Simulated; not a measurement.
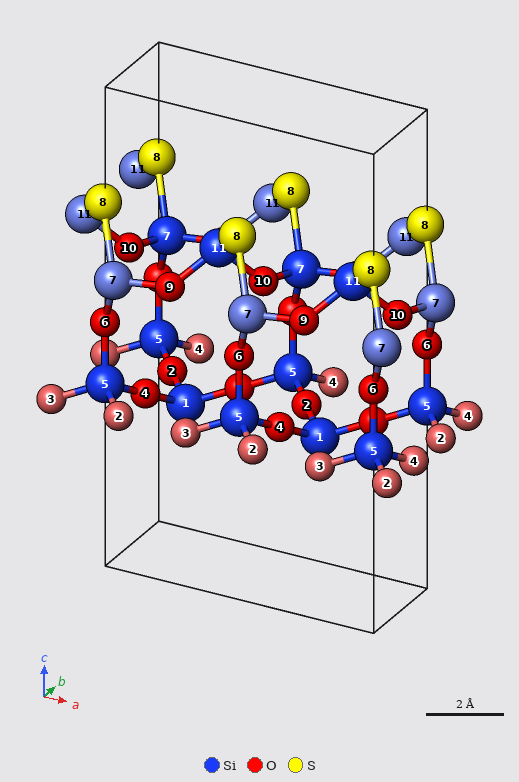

Fig. 1: The structure as given in the input (ball-and-stick view of the 2 × 1 repeat of the cell, with the vacuum cut short, seen slightly off an axis; neighbours outside the cell are drawn fainter; atoms are numbered from 1 in the order of the input).

## Single-point calculation, with input and output: Si₄SO₆

The run: single-point calculation of Si₄SO₆ (slab, 11 atoms in the cell). Method and program: DFT PBE, scalar-relativistic, plane waves, PAW, spin-polarised.

The structure derives from an entry of the Crystallography Open Database. It belongs to a series of runs on one base structure; here: S in place of O. Figures and captions count atoms from 1; the log counts them from 0 in places.

## What the program printed
```
Warning: checkpoint.read: spin seed differs: saved 477aa9e564fa…, current 32d7b1324336…; the loaded state replaces the seed-built initial guess (but the starting_ns of a DFT+U solve that opens without the state's occupation matrices), so the run may converge into the producing seed's basin, or, where the symmetry group that follows from this deck's starting moments and starting_ns does not hold the saved magnetisation, lose that magnetisation at its first build. Where atoms have moved since the state was saved, this difference can also decide whether moments are moved with them. A self-consistent run of this deck without the state starts from its starting moments and, under a DFT+U term, its starting_ns
Engine: dft, x86_64-unknown-linux-gnu
Pseudopotentials: kind: paw
Pseudopotential: Si, paw, valence charge 4, recommended cutoff 420 eV (normal), Si.paw
Pseudopotential: O, paw, valence charge 6, recommended cutoff 420 eV (normal), O.paw
Pseudopotential: S, paw, valence charge 6, recommended cutoff 420 eV (normal), S.paw
Functional definition: PBE
  parameter kappa = 0.804
  parameter beta = 0.06672455060314922
  exchange = pbe_x(kappa = kappa, mu = beta*pi^2/3)
  correlation = pbe_c(beta = beta)
Crystal: 11 atoms, lattice volume = 551.821 Å³
Basis set: ecut = 420 eV, 10879 PW (Γ), exchange–correlation on 72×72×360 points (8 copies of the dense FFT grid, shifted against one another)
Bands: 40, of which v1, the nominal top of the filled ones, is band 29 counted from 1 (28 counted from 0)
Symmetry: 2 space group operations
Space group: Cm (ITA 8), of the structure as read, at distance tolerance 8.2e-5 Å
k-points: 43 of 144 (time reversal used)
Non-local potential: Si, projectors of the file, l = 0: 2, l = 1: 2, l = 2: 2
Non-local potential: O, projectors of the file, l = 0: 2, l = 1: 2, l = 2: 1
Non-local potential: S, projectors of the file, l = 0: 2, l = 1: 2, l = 2: 2
PAW form: soft (Blöchl's): semilocal exchange-correlation on the pseudo side does not see the compensation charge
PAW one-centre angular grid: Si, 110 points (default); XC on 64 Gauss nodes
PAW one-centre angular grid: O, 110 points (default); XC on 64 Gauss nodes
PAW one-centre angular grid: S, 110 points (default); XC on 64 Gauss nodes
Initial density: read from a saved state, or passed on in memory by an earlier SCF of this step, an earlier step, the calling program or the single point that the run made first
Stability of the state it starts from, as read at its close in the collinear treatment: not read, because the mixer in use, unlike msr1, does not test its closes by its own steps (another_mixer); its run was given moments
Initial wavefunctions: pseudopotential atomic-orbital guess
Functional: x = pbe(κ = 0.804, μ = 0.2195149727645171), c = pbe(β = 0.06672455060314922)
iter 1 solved again at ethr=3.54e-7 eV; its pass at ethr=3.10e-3 eV (dr2=2.06e-4 eV) is discarded
SCF iter   1: F=—  HF=-6856.172238 eV  |F-HF|=—  |Δ(HF+E_count)|=         —  Δρ=9.84e-7 (↑9.84e-7 ↓9.39e-7)  dr2=3.74e-9  dr2_m=6.26e-10  M=0.000 μB ∫|m|=2.025 μB  β_m=0.30  ethr=3.54e-7  p=-0.013 e·Å  D=-4.17e-3 V/Å  ΔV_dip=0.10 eV  dr2_dipole=2.95e-12  V_vac-E_F(+/−)=4.70/4.60 eV  ⟨swp⟩=4.4  Hψ=32682  notcnv=0  defer=2
efield: sawtooth ramp at fractional position 0.9800 (handed on by an earlier solve), width 0.0400; the density the first Hamiltonian is built on has a dipole p = -0.013 e·Å; the dipole correction subtracts the counter field D = -4.17e-3 V/Å, which shifts the + side's vacuum level by +0.10 eV against the − side's; the planar-averaged density in the ramp window peaks in size at 2.2e-6 e/Å³
eigensolver tolerance schedule: the retry pair's looser diagonalisation over-reported the residual by 55007.77 of it (diagonalisation noise at an unbounded share of the residual, at the tolerance the schedule requests for it); recorded, not acted on — ethr = c·dr2/N_el stays at c = 1.0e-1
preconditioner: auto → Resta (q_TF=auto, 1.874 Å⁻¹)  ε∞=1.9  [insulator: Δε(μ)=0.650 eV  Ē_g=11.198 eV  σ=0.050 eV  W_gap=1.00  n_scr=68 (ndim 8)  ℏωp=10.7 eV  f_vac=0.661  D(μ)=0.00/eV (n_scr^D=0)  ε∞_Penn≈1.9  vacuum switching on, ρ_ref=9.1e-3 e/Å³]
spin=Collinear: Resta preconditioning applied to the charge; magnetization (m = ρ↑ − ρ↓) channel mixes plain (no charge-response kernel on spin).
SCF iter   2: F=—  HF=-6856.172150 eV  |F-HF|=—  |Δ(HF+E_count)|=   8.78e-5  Δρ=7.23e-7 (↑7.23e-7 ↓7.09e-7)  dr2=1.66e-9  dr2_m=3.42e-10  M=0.000 μB ∫|m|=2.025 μB  β_m=0.49  ethr=6.44e-12  p=-0.013 e·Å  D=-4.17e-3 V/Å  ΔV_dip=0.10 eV  dr2_dipole=8.61e-13  V_vac-E_F(+/−)=4.70/4.60 eV  ⟨swp⟩=26.1  Hψ=35751  notcnv=0
density mixer auto → msr1: gapped (density of states about μ 0.19 of a free-electron gas's, 68 screened modes)
SCF iter   3: F=-6856.172150 eV  HF=-6856.172150 eV  |F-HF|=2.60e-9  |Δ(HF+E_count)|=   9.61e-9  Δρ=3.41e-7 (↑3.41e-7 ↓3.19e-7)  dr2=4.57e-10  dr2_m=1.12e-10  M=0.000 μB ∫|m|=2.025 μB  ethr=2.87e-12  p=-0.013 e·Å  D=-4.17e-3 V/Å  ΔV_dip=0.10 eV  dr2_dipole=1.28e-12  V_vac-E_F(+/−)=4.70/4.60 eV  ⟨swp⟩=9.7  Hψ=23071  notcnv=0
SCF 1 converged in 3 iterations: F = -6856.172150 eV  dr2 = 4.57e-10
  greatest PAW one-centre occupation: 0.875 electrons in one spin orbital (limit 2), on the O atom at site 1 (counted from 0), in its partial waves of l = 0
WARN: The output density's exchange-correlation potential varies sharply where the density is thin. Do not read a vacuum level from v_tot or v_xc, or from such a field of the output density. On a cell that repeats whose density bears no net charge and no dipole along the vacuum's axis use v_es (v_loc + v_h of the components); under efield.dipole_correction with no amplitude use v_es + v_field, which holds any external_charges[].barrier, or the levels of the report's work_function block, which leave it out; under a non-zero efield.amplitude the vacuum is tilted and has no level; on a cell that repeats and bears such a dipole with no correction it is tilted too, and efield.dipole_correction with no amplitude gives each side of its ramp a level where efield: is served; in a cell that repeats whose density bears a net charge (total_charge, or a fill off its count) it is curved and has none; of a slab under crystal.periodic whose density bears no net charge use v_es, which has a level on each side, short of where the two are joined; of another it falls or rises all the way out and has none; of a slab beside external_charges read slab_vacuum_level instead, which it has where they leave it neutral. The grid or the basis barely resolves most such structure, and the values can differ between equally converged runs; as a rule a tighter scf.convergence.dr2_threshold does not remove it. Where the density itself ripples (under the LDA too) a higher basis.ecutwfc lessens it. The files hold the spikes' plane waves up to the density's cutoff. Files: v_tot_of_output_density and the like, and their columns of v_z.tsv (output.write_potential); v_xc_of_output_density and the like, and their columns of v_comp_z.tsv (output.write_potential_components). Measured: with its Gaussian average of σ = 0.25 Å subtracted twice, the exchange-correlation potential is over 0.1 eV at 2779 of the grid points where the equally averaged density (valence and model cores) is under 1e-3 e/Å³, and 2.56 eV at the most among them, at an averaged density of 9.1e-4 e/Å³. The input density's (outcome.potential() and, of a run that writes arrays, v_tot and v_xc) is over 0.1 eV, so measured, at 2780 points of its own thin density, 2.55 eV at the most. See output.write_potential in the manual, Limitations
SCF converged after 3 iterations
Magnetization: 0.0000 μB (29.0000 up, 29.0000 down)
Absolute magnetization: 2.0300 μB (∫|ρ↑−ρ↓|, with the PAW one-centre terms)
Spin contamination: 1.0016 ħ² per cell (⟨S²⟩ above its minimum at these occupations)
Per-site moments (μB) at R_I (Å): [(0.0763033135493129, 0.6358791349097158), (0.041892475881040135, 0.6358791349097158), (0.041915474250949984, 0.6358791200479144), (0.041915474250950026, 0.6358791200479144), (0.004681542791189641, 0.6358791200479144), (0.008279664799549134, 0.6671140183657245), (-0.004239395839304838, 0.6671140183657245), (-0.07669371093596707, 0.8828308387268007), (-0.053261034661962636, 0.6686572293296389), (-0.05326103466196261, 0.6686572293296392), (-0.09391821521766418, 0.6743304526459879)]
Free energy (F): -6856.172150 eV
Harris-Foulkes:  -6856.172150 eV  (|F-HF|=2.60e-9)
Internal energy: -6856.172150 eV  (E = F + TS)
E sigma→0 (E₀):  -6856.172150 eV
Fermi energy:    -1.660652 eV
Dipole field:    D = -0.004168 V/Å  (p = -0.012711 e·Å, saw-weighted, corrected)
Work function:   Φ+ = 4.7042 eV   Φ− = 4.5994 eV
Levels:          The Fermi level and band energies are counted from a zero that moves with the ramp; work functions are not
--- Per-component energies (eV) ---
  E_band       = -649.578308
  E_kinetic    = 1366.809302
  E_local      = -33635.525712  (includes V_loc(G=0)·N_el)
  E_nonlocal   = 419.329824
  E_hartree    = 16143.305048
  E_xc         = -766.870088
  E_vxc        = -847.514757  (∫ρ·V_xc dr)
  E_paw        = -3608.688107  (= ΣΔE_a)
  E_vpaw       = -239.302070  (= ΣTr[D̂ρ^β])
  E_aug_tail   = 0.015557  (compensation charges beyond the density's cutoff)
  E_efield     = 0.000026  (sawtooth field / dipole correction)
  E_vefield    = -0.001711  (∫n·V_field dr)
  E_ewald      = 13225.451998
  E_smearing   = -0.000000  (= −TS)
  E_closure    = -0.000000  (closes the sum)
  Σ components = -6856.172150   (vs F -6856.172150, Δ=0.00e0)
--- Forces (eV/Å), atoms counted from 1 ---
  atom   1  Si     0.02738019    -0.01580796    -3.68227258
  atom   2  O     -0.20361784     0.11755881     0.17670339
  atom   3  O      0.24340059     0.15536417     0.21060856
  atom   4  O     -0.01284902    -0.28847317     0.21060856
  atom   5  Si    -0.04791449     0.02766344     3.08349793
  atom   6  O      0.00139440    -0.00080506     0.01050934
  atom   7  Si    -0.02081055     0.01201498    -0.02605093
  atom   8  S      0.01290737    -0.00745207    -0.00317021
  atom   9  O     -0.00060969    -0.00333576     0.01508624
  atom  10  O      0.00258400     0.00219589     0.01508624
  atom  11  Si    -0.00185090     0.00106862    -0.01061855
  max |Σ_I F_I| component: 1.40e-5 eV/Å
--- Band table (eV; the first three rows and the last of 86) ---
  k-point 0 ↑: bands = ["-24.6909", "-23.4347", "-22.7684", "-22.7509", "-22.3003", "-21.8828", "-15.4910", "-14.8246", "-12.8827", "-11.0995", "-11.0837", "-10.7092", "-9.2044", "-8.6677", "-8.3087", "-7.7880", "-7.7592", "-7.5825", "-7.1745", "-6.8347", "-6.5223", "-6.3326", "-5.7428", "-5.7203", "-5.5916", "-5.0054", "-4.9229", "-3.7605", "-2.4070", "-1.3374", "1.9707", "2.2583", "2.4701", "2.7646", "2.8082", "3.2001", "3.3606", "3.6785", "4.0575", "4.0901"]
  k-point 1 ↑: bands = ["-24.6696", "-23.4168", "-22.8022", "-22.7635", "-22.2968", "-21.9060", "-15.4963", "-14.7611", "-12.8203", "-11.1472", "-11.0729", "-10.6868", "-9.2397", "-8.6509", "-8.3180", "-7.7914", "-7.7613", "-7.5727", "-7.2033", "-6.8447", "-6.5450", "-6.3059", "-5.8248", "-5.7190", "-5.5648", "-5.0658", "-4.9707", "-3.7927", "-2.3810", "-1.2784", "2.0016", "2.2884", "2.5065", "2.6829", "2.9264", "3.2429", "3.3711", "3.6750", "4.0013", "4.1326"]
  k-point 2 ↑: bands = ["-24.6071", "-23.3655", "-22.9209", "-22.7676", "-22.2998", "-21.9669", "-15.5096", "-14.5795", "-12.6438", "-11.2924", "-11.0180", "-10.6446", "-9.3414", "-8.6066", "-8.3416", "-7.8356", "-7.7319", "-7.5424", "-7.2567", "-6.9057", "-6.6003", "-6.2365", "-5.9827", "-5.7637", "-5.5290", "-5.2223", "-5.0802", "-3.8755", "-2.3118", "-1.1287", "2.0914", "2.3690", "2.5087", "2.7012", "3.1031", "3.3257", "3.4487", "3.7272", "3.9612", "4.2357"]
  k-point 42 ↓: bands = ["-24.1048", "-23.5485", "-23.3646", "-22.6834", "-22.3098", "-21.9990", "-15.8797", "-13.4781", "-12.4909", "-11.9746", "-10.6486", "-10.5356", "-9.5010", "-9.1236", "-8.1779", "-8.0539", "-7.6687", "-7.4493", "-7.3145", "-6.9076", "-6.7505", "-6.5973", "-6.1402", "-5.8358", "-5.5386", "-5.2536", "-5.0029", "-4.0117", "-2.5039", "0.1325", "1.6265", "2.7063", "3.0843", "3.3401", "3.7239", "3.7411", "4.1935", "4.2896", "4.6108", "4.7585"]
--- Löwdin populations: 11 sites ---
  site symbol       q [e]    m [muB]
     0     Si      2.5601     0.7612
     1      O      6.8095     0.0450
     2      O      6.8073     0.0453
     3      O      6.8073     0.0453
     4     Si      2.1668     0.0380
     5      O      6.7866     0.0090
     6     Si      2.4641    -0.0201
     7      S      6.2934    -0.0871
     8      O      6.7612    -0.0625
     9      O      6.7612    -0.0625
    10     Si      2.9099    -0.7268
  spilling = 0.015043 (of n_electrons = 58.000000)
--- Band densities, each state counted as filled ---
  window                                       electrons  max residual (eV)  cut levels
  e_range: [-2.35, -1.55]            0.486111 + 0.256944             6.4e-9           0
  e_range: [-1.55, -0.95]            0.000000 + 0.201389             3.3e-9           0
  e_range: [-0.95, -0.6]             0.131944 + 0.756944             4.8e-9           0
  e_range: [-0.6, 0]                 0.868056 + 0.041667             6.0e-9           0
  e_range: [0, 0.55]                 0.131944 + 0.000000             2.4e-6           0
  e_range: [0.55, 0.9]               0.395833 + 0.000000             3.1e-6           0
  e_range: [0.9, 1.5]                0.472222 + 0.256944             3.4e-6           0
  e_range: [1.5, 2.1]                0.000000 + 0.743056             2.1e-6           0
```

## File band_densities.tsv
```
# window	n_electrons_up	n_electrons_dn	max_residual_ev	n_cut_levels
# fermi_ev = -1.660652
# range_zeros_ev = -1.660652 -1.660652
# range_zeros_ev: from where a range's energies are measured, in spin up and in spin down where the run solves two channels
e_range_-2.35_-1.55	0.486111	0.256944	6.402e-9	0
e_range_-1.55_-0.95	0.000000	0.201389	3.262e-9	0
e_range_-0.95_-0.6	0.131944	0.756944	4.801e-9	0
e_range_-0.6_0	0.868056	0.041667	5.965e-9	0
e_range_0_0.55	0.131944	0.000000	2.426e-6	0
e_range_0.55_0.9	0.395833	0.000000	3.117e-6	0
e_range_0.9_1.5	0.472222	0.256944	3.419e-6	0
e_range_1.5_2.1	0.000000	0.743056	2.101e-6	0
```

## File populations.tsv
```
# site	symbol	l	j	q_up	q_dn
# orbitals = lowdin
# n_electrons = 58.000000
# spilling = 0.015043
0	Si	0_3S	-	0.615375	0.293000
0	Si	1_3P	-	1.045296	0.606426
1	O	0_2S	-	0.788383	0.776491
1	O	1_2P	-	2.638844	2.605757
2	O	0_2S	-	0.788105	0.776024
2	O	1_2P	-	2.638188	2.605008
3	O	0_2S	-	0.788105	0.776024
3	O	1_2P	-	2.638188	2.605008
4	Si	0_3S	-	0.334402	0.325150
4	Si	1_3P	-	0.767984	0.739268
5	O	0_2S	-	0.805314	0.802635
5	O	1_2P	-	2.592465	2.586148
6	Si	0_3S	-	0.392569	0.401681
6	Si	1_3P	-	0.829427	0.840424
7	S	0_3S	-	0.841205	0.853372
7	S	1_3P	-	2.261988	2.336877
8	O	0_2S	-	0.815377	0.817644
8	O	1_2P	-	2.533970	2.594226
9	O	0_2S	-	0.815377	0.817644
9	O	1_2P	-	2.533970	2.594226
10	Si	0_3S	-	0.409659	0.685886
10	Si	1_3P	-	0.681917	1.132462
```

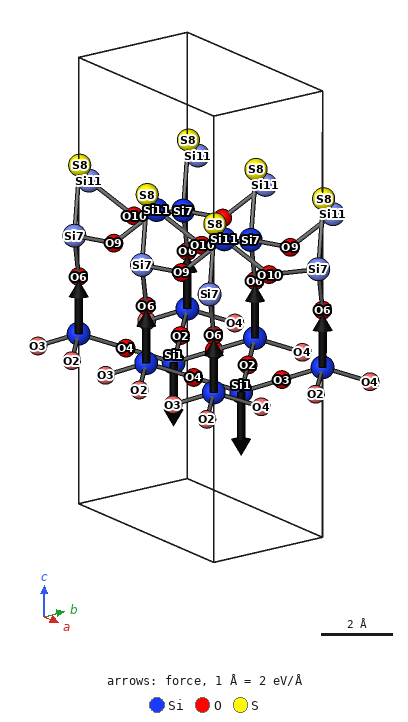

Fig. 2: Forces on the atoms as black arrows (ball-and-stick view of the 2 × 1 repeat of the cell, with the vacuum cut short, seen slightly off an axis; neighbours outside the cell are drawn fainter; atoms are numbered from 1 in the order of the input); the smallest are left out. The largest act on Si1 (3.68 eV/Å); Si5 (3.08 eV/Å). The geometry is not a stationary point of this energy.

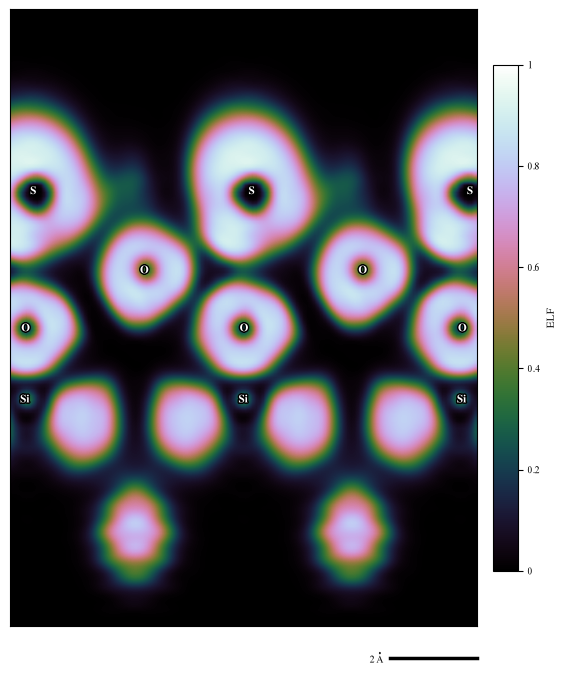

Fig. 3: Electron localisation function on the (100) plane of the calculation cell, a cut from vacuum to vacuum. Atoms in the plane: Si, O and S. Si–O (1.64 Å): the ELF peaks at about 0.85 between the atoms (a shared but strongly polarised pair). In a PAW calculation such maps are meaningful between the atoms, not at the nuclei.

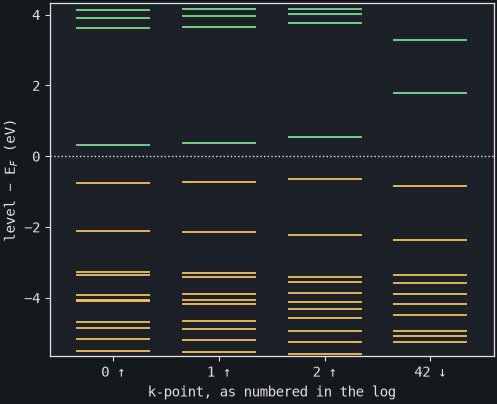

Fig. 4: Kohn–Sham levels near the Fermi level (dotted) at the few k-points that the log prints; levels within 0.02 eV of each other stand side by side. Among these points the highest filled and lowest empty levels are 0.97 eV apart; the gap on the full mesh, 0.65 eV, has an edge at a point that isn't printed.

The run was set up as follows.

## Input
```yaml
crystal:
  lattice:
    - [5.03460028, 0.0, 0.0]
    - [-2.51730014, 4.36009174, 0.0]
    - [0.0, 0.0, 25.1384173045]
  atoms:
    - { symbol: Si, position: [0.33333333, 0.66666667, 0.3977975176] }
    - { symbol: O, position: [0.16666667, 0.83333333, 0.4182380159] }
    - { symbol: O, position: [0.66666667, 0.83333333, 0.4182380159] }
    - { symbol: O, position: [0.16666667, 0.33333333, 0.4182380159] }
    - { symbol: Si, position: [0.0, 0.0, 0.438678505] }
    - { symbol: O, position: [-0.0019274273, 0.0019274273, 0.5040056291] }
    - { symbol: Si, position: [0.1023171267, -0.1023171267, 0.5572146189] }
    - { symbol: S, position: [0.9740133575, 0.0259866425, 0.629791169] }
    - { symbol: O, position: [0.4698728746, 0.0330746251, 0.5571355808] }
    - { symbol: O, position: [0.9669253749, 0.5301271254, 0.5571355808] }
    - { symbol: Si, position: [0.7453515066, 0.2546484934, 0.5979279691] }
basis:
  ecutwfc: 420.0
  fft_grid_basis: typed
kpoints:
  mp_grid: { grid: [12, 12, 1] }
hamiltonian:
  xc: pbe
scf:
  occupations: { method: gaussian, width: 0.05 }
output:
  forces: true
  eigenvalues: true
  populations: true
  band_densities:
    - { e_range: [-2.35, -1.55] }
    - { e_range: [-1.55, -0.95] }
    - { e_range: [-0.95, -0.6] }
    - { e_range: [-0.6, 0.0] }
    - { e_range: [0.0, 0.55] }
    - { e_range: [0.55, 0.9] }
    - { e_range: [0.9, 1.5] }
    - { e_range: [1.5, 2.1] }
  band_residual_tolerance: 1.0e-05
  write_potential: true
  elf: true
  write_density: true
  volumetric_format: npy
efield:
  axis: 3
  dipole_correction: true
  ramp_width: 0.04
magnetization:
  spin_polarized: true
checkpoint:
  read: start.run
  write: ck
  compress: false
  write_wavefunctions: false
  write_every: 100000
```

Launch command:
```bash
dft run input.yaml --threads 2 --pin off --max-ram 4423MiB --backend cpu --events-out ev --progress --plain --runs-dir out
```

## Summary

```json
{"quantity": "outcome", "value": "converged"}
{"quantity": "electrons treated", "value": "58"}
{"quantity": "free energy", "value": "−6856.1721 eV"}
{"quantity": "work function, top face", "value": "4.70 eV"}
{"quantity": "work function, bottom face", "value": "4.60 eV"}
{"quantity": "Fermi energy", "value": "−1.661 eV"}
{"quantity": "gap on the k-point mesh", "value": "0.65 eV"}
{"quantity": "net moment of the cell", "value": "0.00 μB"}
{"quantity": "integrated absolute moment", "value": "2.03 μB"}
{"quantity": "work function (upper face)", "value": "4.70 eV"}
{"quantity": "largest force (length of the vector)", "value": "3.682 eV/Å"}
{"quantity": "hardware", "value": "2 threads of Intel Xeon (Sapphire Rapids), 192 GiB of memory available, shared host"}
{"quantity": "wall time", "value": "2 min (CPU time 3.5 min)"}
{"quantity": "peak memory", "value": "1.7 GiB"}
```

## Notes

Warnings of the run: the state was not tested for a lower one; the exchange-correlation potential is rough where the density is thin.
